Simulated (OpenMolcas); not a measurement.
## Run report: Ir⁶⁺, multiconfigurational calculation

System: Ir⁶⁺.
Method: state-averaged SS-RASPT2, IPEA shift 0, imaginary shift 0.1 hartree, closed shells 5s correlated, active space 9 electrons in the shells 5p 5d; RAS1 5p with at most 2 holes, basis ANO-RCC-VTZP, DKH2 scalar Hamiltonian, spin-orbit coupling by RASSI with atomic mean-field integrals (OpenMolcas).

Input:
```
&GATEWAY
Coord
1

Ir 0.0 0.0 0.0
Basis=ANO-RCC-VTZP
Group=XYZ
NoMove
AngMom=0.0 0.0 0.0
AMFI
&SEWARD
&RASSCF
FileOrb=start.orb
Symmetry=1
Spin=4
nActEl=3 0 0
Inactive=15 19
Ras2=5 0
CIRoot=10 10 1
SDav=10
CIMx=300
Iter=120 100
PrWF=0.3
OrbListing=Nothing
MaxOrb=0
Atom
>>> COPY $Project.JobIph JOBPRE
&RASSCF
FileOrb=start.orb
Symmetry=1
Spin=4
nActEl=9 2 0
Inactive=15 16
Ras1=0 3
Ras2=5 0
CIRoot=10 10 1
SDav=454
CIMx=300
Iter=120 100
PrWF=0.3
OrbListing=Nothing
MaxOrb=0
Thrs=2.0e-7 1.0e-1 5.0e-4
Atom
>>> COPY $Project.JobIph JOB001
&RASSCF
FileOrb=start.orb
Symmetry=1
Spin=2
nActEl=9 2 0
Inactive=15 16
Ras1=0 3
Ras2=5 0
CIRoot=40 40 1
SDav=787
CIMx=300
Iter=120 100
PrWF=0.3
OrbListing=Nothing
MaxOrb=0
Thrs=2.0e-7 1.0e-1 5.0e-4
Atom
>>> COPY $Project.JobIph JOB002
&RASSI
NrOfJobIphs=2 10 40
1 2 3 4 5 6 7 8 9 10
1 2 3 4 5 6 7 8 9 10 11 12 13 14 15 16 17 18 19 20 21 22 23 24 25 26 27
28 29 30 31 32 33 34 35 36 37 38 39 40
IphNames
JOB001
JOB002
EJob
SpinOrbit
DIPRint=1.0
SOCoupling=1000.0
Subsets=2
MEES
Property=10
'ANGMOM' 1 'ANGMOM' 2 'ANGMOM' 3 'MLTPL  1' 1 'MLTPL  1' 2 'MLTPL  1' 3
'AMFI' 1 'AMFI' 2 'AMFI' 3 'MLTPL  2' 6
SOProperty=3
'ANGMOM' 1 'ANGMOM' 2 'ANGMOM' 3
>>> COPY JOB001 $Project.JobIph
&CASPT2
Multistate=10 1 2 3 4 5 6 7 8 9 10
Frozen=14 16
IPEA=0.0
Imaginary=0.1
MaxIter=60
WThr=0.0 0.3 0.05
PrWF=0.5
NoMix
>>> COPY JOB002 $Project.JobIph
&CASPT2
Multistate=40 1 2 3 4 5 6 7 8 9 10 11 12 13 14 15 16 17 18 19 20 21 22
23 24 25 26 27 28 29 30 31 32 33 34 35 36 37 38 39 40
Frozen=14 16
IPEA=0.0
Imaginary=0.1
MaxIter=60
WThr=0.0 0.3 0.05
PrWF=0.5
NoMix
```

The file start.orb holds starting orbitals from an earlier step. A driver script formed the levels outside the program, from RASSI's spin-orbit matrix and the CASPT2 energies (for multi-state variants, the effective Hamiltonian), averaged over the components of each term or state. The log and the time are those of the CASPT2 step.

Hardware: 1 CPU thread, shared host.

Command:
```bash
OMP_NUM_THREADS=1 MOLCAS_MEM=1689 MOLCAS_PROJECT=a pymolcas a.inp > a.log  # once for each step of the input, in one work folder
```

The program's output (extracts):
```
--- CASPT2 ---
Orbital specifications:
      -----------------------

      Symmetry species                           1   2
                                                ag  au
      Frozen orbitals                           14  16
      Inactive orbitals                          1   0
      Active orbitals                            5   3
      Secondary orbitals                        22  23
      Deleted orbitals                           0   0
      Number of basis functions                 42  42
Type of calculation                        MS-CASPT2
      Fock operator                              state-specific
      IPEA shift                                 0.00
      Real shift                                 0.00
      Imaginary shift                            0.10
      The input orbitals will be transformed to quasi-canonical
Reference energy:      -17802.5434211773
      E2 (Non-variational):      -0.1947652062
      Shift correction:          -0.0000466329
      E2 (Variational):          -0.1948118391
      Total energy:          -17802.7382330164
      Residual norm:              0.0000005546
      Reference weight:           0.97268
      Contributions to the CASPT2 correlation energy
      Active & Virtual Only:         -0.1555187666
      One Inactive Excited:          -0.0357228448
      Two Inactive Excited:          -0.0035235947
Reference energy:      -17802.5434211773
      E2 (Non-variational):      -0.1966185041
      Shift correction:          -0.0000487677
      E2 (Variational):          -0.1966672719
      Total energy:          -17802.7400884492
      Residual norm:              0.0000008929
      Reference weight:           0.97203
      Contributions to the CASPT2 correlation energy
      Active & Virtual Only:         -0.1572143768
      One Inactive Excited:          -0.0358617554
      Two Inactive Excited:          -0.0035423719
::    CASPT2 Root  1     Total energy: -17802.73823302
::    CASPT2 Root  2     Total energy: -17802.74008845
::    CASPT2 Root  3     Total energy: -17802.73801378
::    CASPT2 Root  4     Total energy: -17802.73964881
::    CASPT2 Root  5     Total energy: -17802.73817114
::    CASPT2 Root  6     Total energy: -17802.73794510
::    CASPT2 Root  7     Total energy: -17802.73840751
::    CASPT2 Root  8     Total energy: -17802.68397150
::    CASPT2 Root  9     Total energy: -17802.68397150
::    CASPT2 Root 10     Total energy: -17802.68397150
::    MS-CASPT2 Root  1     Total energy: -17802.74033221
::    MS-CASPT2 Root  2     Total energy: -17802.73998000
::    MS-CASPT2 Root  3     Total energy: -17802.73914911
::    MS-CASPT2 Root  4     Total energy: -17802.73882464
::    MS-CASPT2 Root  5     Total energy: -17802.73792949
::    MS-CASPT2 Root  6     Total energy: -17802.73751176
::    MS-CASPT2 Root  7     Total energy: -17802.73682765
::    MS-CASPT2 Root  8     Total energy: -17802.68396439
::    MS-CASPT2 Root  9     Total energy: -17802.68395269
::    MS-CASPT2 Root 10     Total energy: -17802.68395037
--- CASPT2 ---
Orbital specifications:
      -----------------------

      Symmetry species                           1   2
                                                ag  au
      Frozen orbitals                           14  16
      Inactive orbitals                          1   0
      Active orbitals                            5   3
      Secondary orbitals                        22  23
      Deleted orbitals                           0   0
      Number of basis functions                 42  42
Type of calculation                        MS-CASPT2
      Fock operator                              state-specific
      IPEA shift                                 0.00
      Real shift                                 0.00
      Imaginary shift                            0.10
      The input orbitals will be transformed to quasi-canonical
Reference energy:      -17802.4705347428
      E2 (Non-variational):      -0.2075913744
      Shift correction:          -0.0000780470
      E2 (Variational):          -0.2076694214
      Total energy:          -17802.6782041642
      Residual norm:              0.0000000605
      Reference weight:           0.96825
      Contributions to the CASPT2 correlation energy
      Active & Virtual Only:         -0.1673379865
      One Inactive Excited:          -0.0366903865
      Two Inactive Excited:          -0.0035630014
Reference energy:      -17802.4705347428
      E2 (Non-variational):      -0.2075696694
      Shift correction:          -0.0000759156
      E2 (Variational):          -0.2076455850
      Total energy:          -17802.6781803277
      Residual norm:              0.0000000570
      Reference weight:           0.96833
      Contributions to the CASPT2 correlation energy
      Active & Virtual Only:         -0.1673130414
      One Inactive Excited:          -0.0366935260
      Two Inactive Excited:          -0.0035631020
::    CASPT2 Root  1     Total energy: -17802.67820416
::    CASPT2 Root  2     Total energy: -17802.67818033
::    CASPT2 Root  3     Total energy: -17802.67818370
::    CASPT2 Root  4     Total energy: -17802.67818134
::    CASPT2 Root  5     Total energy: -17802.67818382
::    CASPT2 Root  6     Total energy: -17802.67820657
::    CASPT2 Root  7     Total energy: -17802.67817990
::    CASPT2 Root  8     Total energy: -17802.67819732
::    CASPT2 Root  9     Total energy: -17802.67818928
::    CASPT2 Root 10     Total energy: -17802.66605304
::    CASPT2 Root 11     Total energy: -17802.66605304
::    CASPT2 Root 12     Total energy: -17802.66605304
::    CASPT2 Root 13     Total energy: -17802.65209619
::    CASPT2 Root 14     Total energy: -17802.65211696
::    CASPT2 Root 15     Total energy: -17802.65209883
::    CASPT2 Root 16     Total energy: -17802.65210109
::    CASPT2 Root 17     Total energy: -17802.65209873
::    CASPT2 Root 18     Total energy: -17802.65704004
::    CASPT2 Root 19     Total energy: -17802.65700095
::    CASPT2 Root 20     Total energy: -17802.65668221
::    CASPT2 Root 21     Total energy: -17802.65684319
::    CASPT2 Root 22     Total energy: -17802.65640239
::    CASPT2 Root 23     Total energy: -17802.65683690
::    CASPT2 Root 24     Total energy: -17802.65710008
::    CASPT2 Root 25     Total energy: -17802.65687474
::    CASPT2 Root 26     Total energy: -17802.65663449
::    CASPT2 Root 27     Total energy: -17802.65589063
::    CASPT2 Root 28     Total energy: -17802.65693457
::    CASPT2 Root 29     Total energy: -17802.60329810
::    CASPT2 Root 30     Total energy: -17802.60329604
```

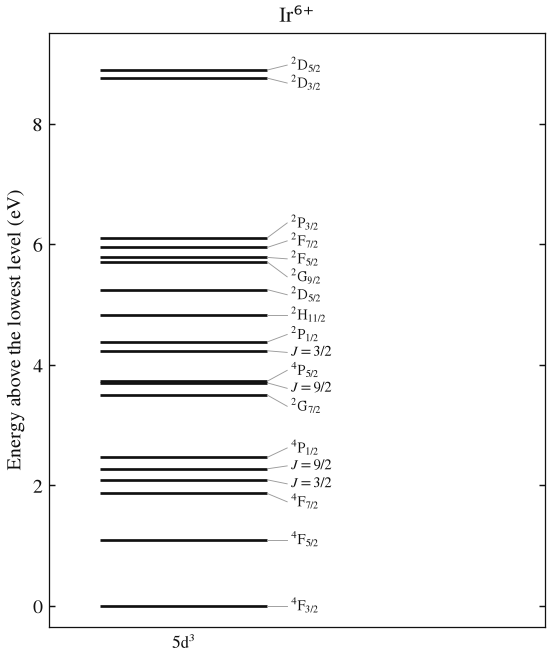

**Figure 1.** Level diagram of Ir VII (Ir⁶⁺). The lowest level is 5d³ ⁴F₃/₂. The first excited level, 5d³ ⁴F₅/₂, lies at 1.10 eV. All levels drawn have even parity, so no electric dipole line joins them. The leading LS term holds 72 % of a level on average, 77 % of the ground level. The ground level has g = 0.520. Spin-orbit coupling puts the ground level 2.24 eV below the lowest spin-free term.

```csv
Configuration,Level,E (eV),Landé g
5d³,⁴F₃/₂,0,0.520
5d³,⁴F₅/₂,1.098,1.040
5d³,⁴F₇/₂,1.864,1.170
5d³,"J = 3/2 (even, mixed)",2.090,1.352
5d³,"J = 9/2 (even, mixed)",2.273,1.176
5d³,⁴P₁/₂,2.464,1.994
5d³,²G₇/₂,3.497,0.971
5d³,"J = 9/2 (even, mixed)",3.700,1.094
5d³,⁴P₅/₂,3.728,1.538
5d³,"J = 3/2 (even, mixed)",4.232,1.191
5d³,²P₁/₂,4.379,1.342
5d³,²H₁₁/₂,4.827,1.091
5d³,²D₅/₂,5.247,1.208
5d³,²G₉/₂,5.706,1.084
5d³,²F₅/₂,5.782,0.935
5d³,²F₇/₂,5.948,1.129
5d³,²P₃/₂,6.108,1.192
5d³,²D₃/₂,8.758,0.813
```

Results in brief:

```tsv
quantity	value
outcome	converged; degenerate states are split by up to 470 cm⁻¹
lowest level	5d³ ⁴F₃/₂
first excited level	5d³ ⁴F₅/₂, 8,860 cm⁻¹
energy of the lowest spin-free term	−17802.73864 hartree
energy of the lowest spin-orbit level	−17802.82081 hartree
CASPT2 correlation energy	−0.1952 hartree
largest spread among components of a term	470.4 cm⁻¹
lowest reference weight	0.960
wall time	39 s
```

Notes:

The components of ⁴F, which symmetry makes degenerate, are split by 470 cm⁻¹ in CASPT2, and those of 1 more by over 50 cm⁻¹. This is an artefact; the levels of such states rest on averages and are uncertain by about as much. The run is of multi-state type; this report uses its single-state energies. To bear in mind: extra active shells serve correlation only, their own levels not computed; only configurations of the active space are included.
